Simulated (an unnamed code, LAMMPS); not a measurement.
# Settings and their price: Li+ triflate in dimethyl carbonate and propylene carbonate and diglyme at 350 K (217 atoms)

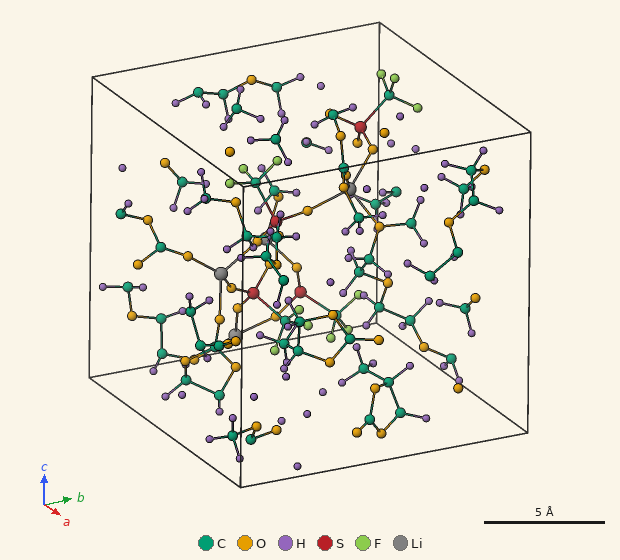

The cell (carbon teal, oxygen orange, hydrogen purple, sulfur red, fluorine green, lithium grey). Bonds to atoms that aren't drawn are left out. Some periodic images of atoms are drawn too.

Density of this cell: 1.23 g/cm³. The cell holds 217 atoms: 54 C, 45 O, 98 H, 4 S, 12 F and 4 Li. Its edges and angles: a = 13.556 Å, b = 13.556 Å, c = 13.556 Å, α = 90.0°, β = 90.0°, γ = 90.0°. 2 dimethyl carbonate, 5 propylene carbonate, 4 diglyme, 4 Li+, 4 triflate placed at random, at 1.23 g/cm³; overlaps pushed apart, then 10 ps at 550 K with Joung-Cheatham ions (J. Phys. Chem. B 112, 9020 (2008)); MMFF94 bonds, angles, torsions, charges and radii (Halgren, J. Comput. Chem. 17, 490 (1996)) in harmonic and 12-6 forms; charges of ions scaled by 0.8. Snapshot after 30 ps at 350 K and fixed volume.

Geometry: as built.

Reference run: Kohn-Sham DFT, PBE+D4, PAW (set soft_2), plane waves (unnamed code), cutoff 420 eV, Γ point, fixed occupations.

```
r.m.s. force component                           : 1.042 eV/Å
pressure                                         : 1.716 GPa
gap (highest filled to lowest empty level) : 3.659 eV
SCF cycles                                       : 11
time                                             : 23 s on 8 threads of Intel Xeon 6975P-C (Granite Rapids), shared host
```

Variants, in no order:
A. r2SCAN+rVV10 (500 eV)
B. cutoff 250 eV
C. support functions low
D. k-mesh 2×2×2
E. cutoff 350 eV

Q: Order the variants from the smallest to the largest r.m.s. change of the forces.

D, C, E, A, B.

| variant | Δ force, r.m.s. (meV/Å) | share of r.m.s. force (%) |
| --- | --- | --- |
| D. k-mesh 2×2×2 | 0.19 | 0.0182 |
| C. support functions low | 5.73 | 0.550 |
| E. cutoff 350 eV | 25.0 | 2.40 |
| A. r2SCAN+rVV10 (500 eV) | 187 | 18.0 |
| B. cutoff 250 eV | 339 | 32.5 |

[Logs are printed without paths, hosts, clocks, repeated set-up lines and the standing remarks that a program may print on its own settings, such as how far it seeks lower states.]

[Hosts, paths, dates, database ids (printed as entryN), source tags and the programs' standing remarks are cut or masked in the printed files.]

[The MMFF94 radii named for the starting cell were scaled by 0.96; in molecules described by MMFF94, hydrogen bound to N, O or S took a small fixed 12-6 site in their place.]
